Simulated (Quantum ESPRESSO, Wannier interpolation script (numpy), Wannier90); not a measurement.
# Strain and the Hall conductivities of Ir, part 2 of 2

How sensitive is the Hall response of Ir to the lattice?

Quantum ESPRESSO and Wannier90; PBE, plane waves, spinors with spin–orbit coupling; Wannier interpolation.

So far. Step 6 (Interpolation on dense meshes): On the meshes from coarse to fine the spin Hall component z:xy at 300 K reads 283, 283 and 286 (hbar/e) S/cm. The last step changes it by under 1 %, so at the Fermi energy the sum has settled for this model. Step 7 (SCF on spinors, Quantum ESPRESSO): The run, held to time reversal, converged; its Fermi energy lies at 26.14 eV on this program's zero.

The database entry behind the starting cell differs from later determinations by our own check (0.1 to 0.3 % short, probably kX units), so it need not match the best structure at ambient conditions.

## Step 9: Berry-phase sums

Level of this step: Wannier interpolation of PBE plane-wave DFT on spinors with spin-orbit coupling, PseudoDojo norm-conserving fully relativistic potentials; rigid bands, intrinsic parts (Wannier interpolation script (numpy)).

The same sums are made on Wannier90's model.

Contents of berry.in:

```
seed = w
model = wannier90
reduce_mesh = true
fermi_energy = 26.14114
temperature = 300
threads = 8
electrons = 9
meshes = 42 42 42  96 96 96  144 144 144
outer_window = 14.76 69.41
frozen_window = 14.76 29.14
broadening = 0.05
```

Launch:

```console
$ python berry.py berry.in
```

Log:

```text
Wannier interpolation of Berry-phase quantities

 bands 38, functions 18, k-points 216 (6 6 6), neighbours 12
 states in the outer window: 32 to 36; frozen: 10 to 12
 subspace: Omega_I = 14.5594 A^2 [...]; least singular value of the projections 8.86e-02; [...]; share on the trial orbitals 0.9897
 total spread 24.9814 A^2
   n      centre (A)                     spread (A^2)
   1    0.0000    0.0000    0.0000     1.9034
   2    0.0000    0.0000    0.0000     1.9034
   3    0.0000    0.0000    0.0000     2.1463
   4    0.0000    0.0000    0.0000     2.1463
   5    0.0000    0.0000    0.0000     2.0793
   6    0.0000    0.0000    0.0000     2.0793
[...]
sums are averaged over 32 operations of the point group (16 with time reversal)
 Fermi level of the model for 9 electrons at 300 K: 26.1777 eV (+37 meV from the typed one)
 model ready after 4 s

 anomalous Hall conductivity at the Fermi level (S/cm)
   mesh            T = 0: yz          zx          xy    |  T: yz          zx          xy       seconds   points summed
   42   42   42          0.0         0.0         0.0  |         0.0         0.0         0.0       4.3     74088
   96   96   96          0.0         0.0         0.0  |         0.0         0.0         0.0       4.5     75384
  144  144  144          0.0         0.0         0.0  |         0.0         0.0         0.0      13.4    229608
 mesh 42 42 42: spin Hall z:xy x:yz y:zx     607.2     201.2     188.8; orbital    5513.5    4696.4    4400.4; Nernst   0.000   0.000   0.000
 mesh 96 96 96: spin Hall z:xy x:yz y:zx     608.0     198.9     187.9; orbital    5515.9    4704.5    4398.9; Nernst   0.000   0.000   0.000
 mesh 144 144 144: spin Hall z:xy x:yz y:zx     608.0     199.8     190.9; orbital    5521.4    4704.5    4396.8; Nernst   0.000   0.000   0.000
 largest part removed by the averaging on the shifted mesh 42 42 42 (noise of model and mesh): ahc 0, shc 11, ohc 18

 at the Fermi level, T = 300 K: states below 9.000, density of states 0.923 /eV a cell
[...]
plasma energies xx yy zz (eV):   10.090   10.090    9.742
[...]
spin Hall conductivity ((hbar/e) S/cm); rows current, columns field
   x         0.0        0.0        0.0
             0.0        0.0      199.8
             0.0     -190.9        0.0
   y         0.0        0.0     -199.8
             0.0        0.0        0.0
           190.9        0.0        0.0
   z         0.0      608.0        0.0
          -608.0        0.0        0.0
             0.0        0.0        0.0
 orbital (atom-centred) Hall conductivity ((hbar/e) S/cm); rows current, columns field
   x         0.0        0.0        0.0
             0.0        0.0     4704.5
             0.0    -4396.8        0.0
   y         0.0        0.0    -4704.5
             0.0        0.0        0.0
          4396.8        0.0        0.0
   z         0.0     5521.4        0.0
         -5521.4        0.0        0.0
             0.0        0.0        0.0
[...]
done after 26 s
```

It took 27 s on 8 threads of Intel Xeon 6975P-C (Granite Rapids), shared host; peak memory 0.34 GiB.

Counting electrons on the dense mesh moves the Fermi energy by +37 meV from the typed one; the mesh and smearing of the self-consistent run and the miss of the model all enter. All sums of the script use the moved value.

The model follows the run's bands within 1.5 eV of the Fermi energy to 16 meV r.m.s. and 106 meV at worst, inside the 50 and 400 meV that were set as limits.

On the meshes from coarse to fine the spin Hall component z:xy at 300 K reads 607, 608 and 608 (hbar/e) S/cm. The last step changes it by under 1 %, so at the Fermi energy the sum has settled for this model.

## Step 10: The other members

The remaining members follow the same steps, on meshes that follow the cell. Their meshes and the values on the three meshes of the zone sum are listed; a run whose values don't stand shows the reason.

| run | SCF mesh | Wannier mesh | finest sum | spin Hall value on the three meshes |
| --- | --- | --- | --- | --- |
| axial strain -0.030 | 9×9×9 | 6×6×6 | 144×144×144 | 528, 526, 526 |
| axial strain -0.020 | 9×9×9 | 6×6×6 | 144×144×144 | 452, 452, 452 |
| axial strain -0.010 | 9×9×9 | 6×6×6 | 144×144×144 | 363, 364, 369 |
| axial strain +0.010 | 9×9×9 | 6×6×6 | 144×144×144 | 220, 219, 221 |
| axial strain +0.020 | 9×9×9 | 6×6×6 | 144×144×144 | 167, 160, 165 |
| axial strain +0.030 | 9×9×9 | 6×6×6 | 144×144×144 | 132, 123, 128 |
| axial strain +0.040 | 9×9×9 | 6×6×6 | 144×144×144 | 103, 96, 99 |

## Step 11: Side by side

```
                run  spin Hall conductivity ((hbar/e) S/cm)  miss along the path near the Fermi energy, r.m.s. (eV)
         unstrained                                     286                                                   0.013
axial strain -0.040                                     608                                                  0.0155
axial strain -0.030                                     526                                                  0.0109
axial strain -0.020                                     452                                                   0.012
axial strain -0.010                                     369                                                  0.0144
axial strain +0.010                                     221                                                  0.0154
axial strain +0.020                                     165                                                  0.0131
axial strain +0.030                                     128                                                  0.0124
axial strain +0.040                                      99                                                   0.013
```

The runs together, line z:xy. Table of spin Hall conductivity, z:xy by shift of the Fermi energy, zero at the neutral filling; values in (hbar/e) S/cm:

```csv
shift of the Fermi energy (eV),unstrained,axial strain -0.040,axial strain -0.030,axial strain -0.020,axial strain -0.010,axial strain +0.010
-1.5,-516,-166,-243,-330,-428,-610
-1.0,-470,-28.6,-124,-223,-343,-584
-0.5,-149,183,88.4,1.6,-82,-210
0.0,286,608,526,452,369,221
0.5,975,1352,1239,1145,1057,912
1.0,1982,2054,2079,2083,2051,1883
1.5,1484,1432,1472,1500,1506,1456
```

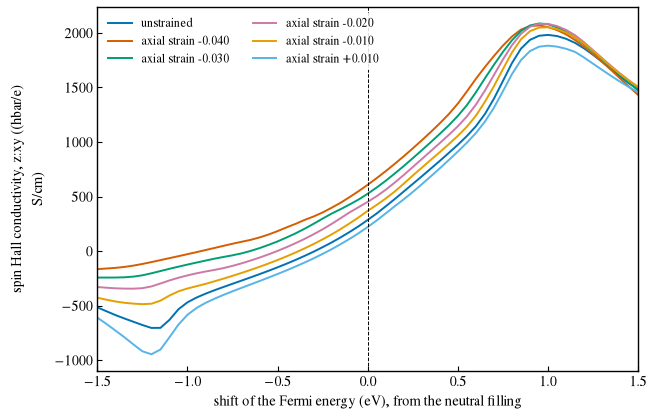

Spin Hall conductivity, z:xy, plotted against shift of the Fermi energy.

The three components z:xy, x:yz and y:zx, in (ħ/e) S/cm:

```
                run  z:xy  x:yz  y:zx
         unstrained   286   286   286
axial strain -0.040   608   200   191
axial strain -0.030   526   203   210
axial strain -0.020   452   213   227
axial strain -0.010   369   244   260
axial strain +0.010   221   329   304
axial strain +0.020   165   373   313
axial strain +0.030   128   436   356
axial strain +0.040    99   490   391
```

## Step 12: A law for the trend

If no state crosses the Fermi energy abruptly, the value should move smoothly with the strain ε, and a parabola σ = c0 + c1 ε + c2 ε² should hold the slope and its change. Runs flagged as in doubt, or whose last mesh step exceeds 10 %, are not used. The run “axial strain -0.010” is left out of the fit.

| ε | computed ((hbar/e) S/cm) | fit | residual |
| --- | --- | --- | --- |
| -0.040 | 608 | 618 | -10 |
| -0.030 | 526 | 523 | 3 |
| -0.020 | 452 | 436 | 16 |
| 0.000 | 286 | 288 | -2 |
| 0.010 | 221 | 226 | -5 |
| 0.020 | 165 | 173 | -8 |
| 0.030 | 128 | 129 | -1 |
| 0.040 | 99 | 92 | 7 |

Least squares gives c0 = 287.9, c1 = -6568 and c2 = 41980 (hbar/e) S/cm, with an r.m.s. residual of 8.0. At ε = -0.010 the fit gives (287.9) + (-6568) × (-0.010) + (41980) × (-0.010)² = 358, and the run left out has 369.

## Step 13: Results

- spin Hall conductivity z:xy, unstrained: 286 (hbar/e) S/cm
- spin Hall conductivity z:xy, axial strain -0.040: 608 (hbar/e) S/cm
- spin Hall conductivity z:xy, axial strain -0.030: 526 (hbar/e) S/cm
- spin Hall conductivity z:xy, axial strain -0.020: 452 (hbar/e) S/cm
- spin Hall conductivity z:xy, axial strain -0.010: 369 (hbar/e) S/cm
- spin Hall conductivity z:xy, axial strain +0.010: 221 (hbar/e) S/cm
- spin Hall conductivity z:xy, axial strain +0.020: 165 (hbar/e) S/cm
- spin Hall conductivity z:xy, axial strain +0.030: 128 (hbar/e) S/cm
- spin Hall conductivity z:xy, axial strain +0.040: 99 (hbar/e) S/cm

The component that moves most, z:xy, spans 99 to 608 (ħ/e) S/cm over the 9 runs whose values stand. The fit misses the run left out by 11 (hbar/e) S/cm, against a spread of 509 over the series. All runs share the errors of the recipe, which such a test can't show. Axial strain changes the main axis by the stated share at fixed volume. Only the intrinsic part is computed; wherever there are carriers, scattering adds side-jump and skew parts of either sign.

[Logs and program files are shortened in this print: banners, set-up blocks, solver, clock and traceback lines can be left out without a mark of their own.]

[Logs are printed without paths, hosts, clocks, repeated set-up lines and the standing remarks that a program may print on its own settings, such as how far it seeks lower states.]

[Hosts, paths, dates, database ids (printed as entryN), source tags and the programs' standing remarks are cut or masked in the printed files.]

[Where a cell is said to come from a database of computed structures, the database is the Materials Project.]

[Lattice constants of own cells that a recipe calls measured were typed without a cited source.]

[This study's Quantum ESPRESSO runs used version 7.5.]
